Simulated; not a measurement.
Single-point calculation, with input and output: CH₅NNa (charge +1)

CH₅NNa, charge +1, computed with RKS r2SCAN-D4/def2-TZVPP.

The geometry comes from this level: PBE0-D4/def2-TZVP.

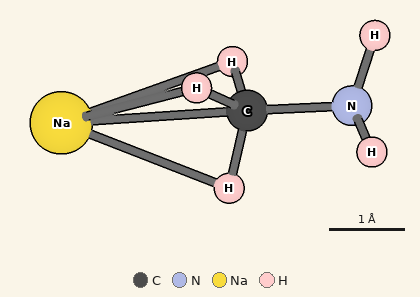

**Figure 1.** The structure as given in the input (ball-and-stick view, seen at a tilt). Sticks mark near contacts.

## Results in brief

| quantity | value |
| --- | --- |
| outcome | converged |
| total energy | −7017.8934 eV |
| mean-field energy | −7017.8752 eV |
| dispersion energy | −0.0182 eV |
| SCF solution under orbital rotations | stable |
| hardware | 2 threads of AMD EPYC, 31 GiB of memory available, shared host |
| wall time | 1 s (CPU time 1.8 s) |
| peak memory | 0.2 GiB |

## Input
```yaml
crystal:
  periodic: [false, false, false]
  atoms:
    - {symbol: C, position_ang: [-0.023004, -0.242810, -0.171062]}
    - {symbol: N, position_ang: [-0.323534, 0.938464, 0.578680]}
    - {symbol: Na, position_ang: [0.372456, -2.373613, -1.552782]}
    - {symbol: H, position_ang: [-0.335035, -0.071531, -1.213063]}
    - {symbol: H, position_ang: [-0.625594, -1.067675, 0.239969]}
    - {symbol: H, position_ang: [1.049325, -0.546908, -0.165112]}
    - {symbol: H, position_ang: [-0.110949, 0.837265, 1.561375]}
    - {symbol: H, position_ang: [0.156444, 1.753990, 0.224188]}
basis:
  gaussian: {orbitals: def2-TZVPP}
total_charge: 1
hamiltonian: {xc: r2scan, dispersion: d4}
```

Run as:
```bash
dft run in.yaml --threads 2 --pin off --events-out ev --progress --plain --max-ram 4352MiB
```

## What the program printed
```
Functional definition: r2SCAN
  name "r2SCAN"
  cite "Furness, Kaplan, Ning, Perdew & Sun, J. Phys. Chem. Lett. 11, 8208 (2020) doi:10.1021/acs.jpclett.0c02405"
  cite "Furness, Kaplan, Ning, Perdew & Sun, J. Phys. Chem. Lett. 11, 9248 (2020) doi:10.1021/acs.jpclett.0c03077"
  parent r2scan
  parameter k0 = 0.174
  parameter k1 = 0.065
  parameter a1 = 4.9479
  exchange = r2scan_x(k0 = k0, k1 = k1, a1 = a1)
  correlation = r2scan_c
907 factors; their error is unknown
mean field evaluation 1: about -6997.4940 eV, gradient 9.9e1 eV
mean field evaluation 2: about -6917.5247 eV, gradient 1.7e2 eV
mean field evaluation 4: about -7017.1800 eV, gradient 1.8e1 eV
mean field evaluation 8: about -7017.8749 eV, gradient 4.5e-1 eV
mean field evaluation 16: about -7017.8752 eV, gradient 3.2e-5 eV
mean field -7017.87516504 eV, -257.9021554285 hartree, gradient 3.2e-5 eV, S^2 0.000000; 0 other end points of the search recorded, 0 dependent functions left out
reference -7017.87517590 eV, -257.9021558276 hartree; 14, 14 occupied and 150, 150 virtual orbitals, 907 factors
Total energy: -7017.89337206 eV, -257.9028245243 hartree
```
